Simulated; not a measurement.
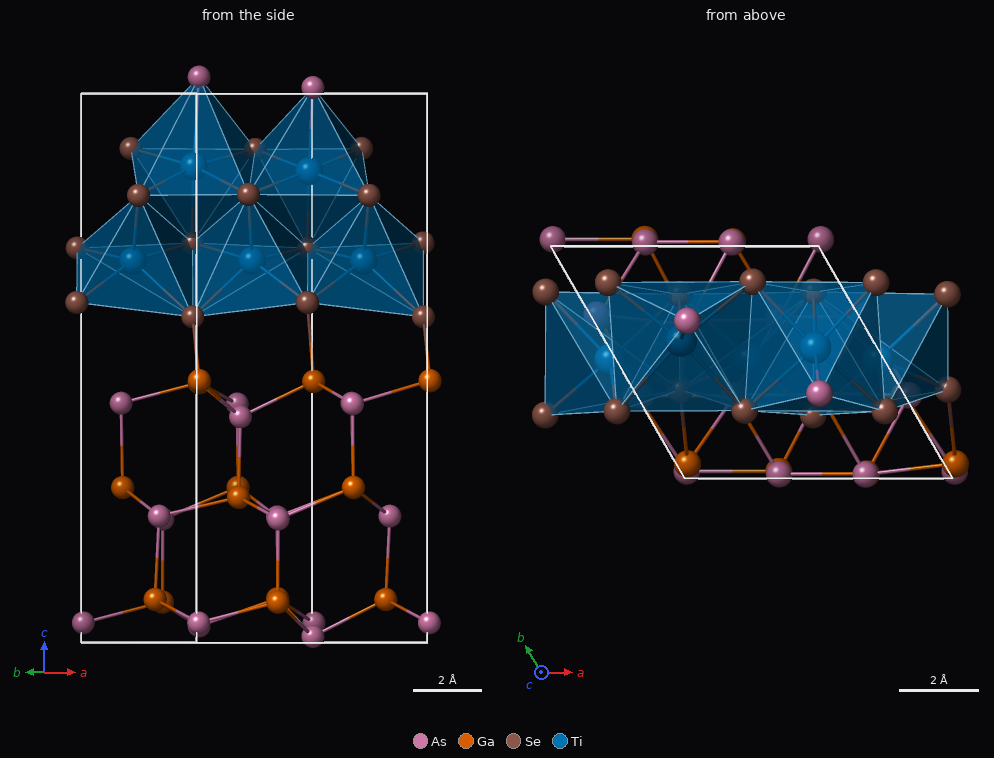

A polyhedral picture of a periodic stack of two materials, seen from the side and from above; the box is the simulation cell in a reduced setting, and 1×1 cells are drawn in the plane (a layer on the cell's face shows at both ends).

> Give the two components and their Miller indices.

GaAs (1 1 1) (F-43m, 18 atoms) and TiSe2 (1 0 0) (P-3m1, 12 atoms).

> Give the in-plane cell and the period of the stack.

The in-plane vectors are 6.86 and 6.86 Å long, those of GaAs, to which TiSe2 is strained; the stack repeats after 16.3 Å.

The atoms and the stacking vector were relaxed with DFT LDA, scalar-relativistic, plane waves, PAW, the in-plane cell held. The two parents, named as they started, are listed structures, not always the stable forms, and thin layers can change their stacking on relaxation.

Timing: the LDA cell relaxation behind this (30 atoms in its input) took 36 min on 8 threads of Arm Neoverse V2, with a peak memory of 9.1 GiB. The host was shared with other jobs. The program was a development build.
